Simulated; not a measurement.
# P₂H₄ (quintet): trial inputs and their diagnosis

2 inputs are run for P₂H₄ (quintet) as typed; the log has to tell whether the result can be used and what must change.

The runs use an electronic-structure code, Gaussian basis; the settings change from run to run.

27 further runs of the same task are left out: 4 for a known fault of the program, 6 that didn't finish, 17 set aside as unsound or not needed.

## Step 1: What is computed

The geometry is a PBE0/def2-TZVP stationary point (not a proven minimum) of the parent state, kept for this charge and spin.

6 atoms, charge 0, spin multiplicity 5.

Atoms are counted from 1 here; the program's logs count them from 0.

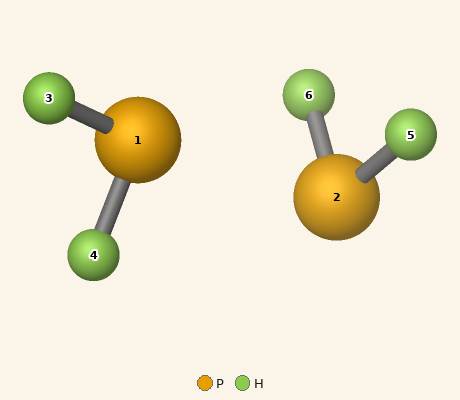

The geometry (phosphorus amber, hydrogen green); atoms are numbered from 1 in the order of the file.

## Step 2: Input 1

in.yaml

```yaml
crystal:
  periodic: [false, false, false]
  atoms:
    - {symbol: P, position_ang: [0.000410, 0.075491, 1.482258]}
    - {symbol: P, position_ang: [-0.001097, -0.100946, -1.530751]}
    - {symbol: H, position_ang: [0.001413, 0.336220, 2.890757]}
    - {symbol: H, position_ang: [-0.002702, -1.330867, 1.673933]}
    - {symbol: H, position_ang: [1.033146, 0.875712, -1.536829]}
    - {symbol: H, position_ang: [-1.010723, 0.901145, -1.537658]}
basis:
  gaussian: {orbitals: aug-cc-pVDZ}
magnetization: {spin_polarized: false, initial_magnetization: 4}
correlation: {active_space: {ras: {orbitals: [5, 4, 71], electrons: 14, max_holes: 2, max_particles: 2}, fixed_orbitals: true}}
accuracy: high
output: {forces: true}
```

Launch:

```sh
dft run in.yaml --threads 1 --pin off --events-out ev --progress --plain --max-ram 2393MiB
```

Output:

```text
Functional definition: HF
  name "HF"
  cite "Fock, Z. Phys. 61, 126 (1930) doi:10.1007/BF01340294"
  parent pbe
  exchange = exact_x
  correlation = 0
1791 factors; integrals over basis functions are off by at most 3.7e-9 eV
mean field evaluation 1: about -18596.7444 eV, gradient 1.4e1 eV
mean field evaluation 2: about -18596.7459 eV, gradient 1.4e1 eV
mean field evaluation 4: about -18598.8535 eV, gradient 3.0e0 eV
mean field evaluation 8: about -18599.0203 eV, gradient 2.0e-1 eV
mean field evaluation 16: about -18599.0216 eV, gradient 3.8e-3 eV
mean field evaluation 32: about -18599.1914 eV, gradient 3.3e0 eV
mean field evaluation 64: about -18599.6696 eV, gradient 1.7e-1 eV
mean field evaluation 96: about -18599.0216 eV, gradient 5.6e-7 eV
mean field -18599.67011666 eV, -683.5252694779 hartree, gradient 3.2e-8 eV, S^2 6.000000; 10 other end points of the search recorded, 0 dependent functions left out
reference -18599.67011666 eV, -683.5252694779 hartree; 19, 15 occupied and 71, 75 virtual orbitals, 1791 factors
Error: with the densities for the forces the run needs 3.59 GiB of the host's memory, and 2.33 GiB are given
refused for memory
```

It took 24 s on 1 thread of Intel Xeon at 2.50GHz, shared host.

**Diagnosis.** The program refused it for memory. The method needs more than --max-ram allows. Cure: a smaller space or basis, or more memory.

## Step 3: Input 2

in.yaml

```yaml
crystal:
  periodic: [false, false, false]
  atoms:
    - {symbol: P, position_ang: [0.000410, 0.075491, 1.482258]}
    - {symbol: P, position_ang: [-0.001097, -0.100946, -1.530751]}
    - {symbol: H, position_ang: [0.001413, 0.336220, 2.890757]}
    - {symbol: H, position_ang: [-0.002702, -1.330867, 1.673933]}
    - {symbol: H, position_ang: [1.033146, 0.875712, -1.536829]}
    - {symbol: H, position_ang: [-1.010723, 0.901145, -1.537658]}
basis:
  gaussian: {orbitals: "6-31G*"}
magnetization: {spin_polarized: false, initial_magnetization: 4}
hamiltonian: {pseudopotentials: {relativity: scalar}}
correlation: {method: ccsd_t, frozen_orbitals: {P: 0}}
accuracy: high
output: {forces: true}
```

Launched as before.

Output:

```text
Functional definition: HF
  name "HF"
  cite "Fock, Z. Phys. 61, 126 (1930) doi:10.1007/BF01340294"
  parent pbe
  exchange = exact_x
  correlation = 0
Error: "frozen_orbitals" has no count for H
```

Wall time 0.09 s (1 thread of Intel Xeon at 2.50GHz, shared host).

What is wrong: The run was refused. The frozen-orbital counts are incomplete or too large. To mend it, leave frozen_orbitals out, or give each element a count that its core has.

## Step 4: Summary

```csv
input,level,ended,cause,time
1,CISD/aug-cc-pVDZ,out of memory,the method needs more than --max-ram allows,24 s
2,CCSD(T) on ROHF/6-31G*,refused,the frozen-orbital counts are incomplete or too large,0.09 s
```

1 out of memory, 1 refused.
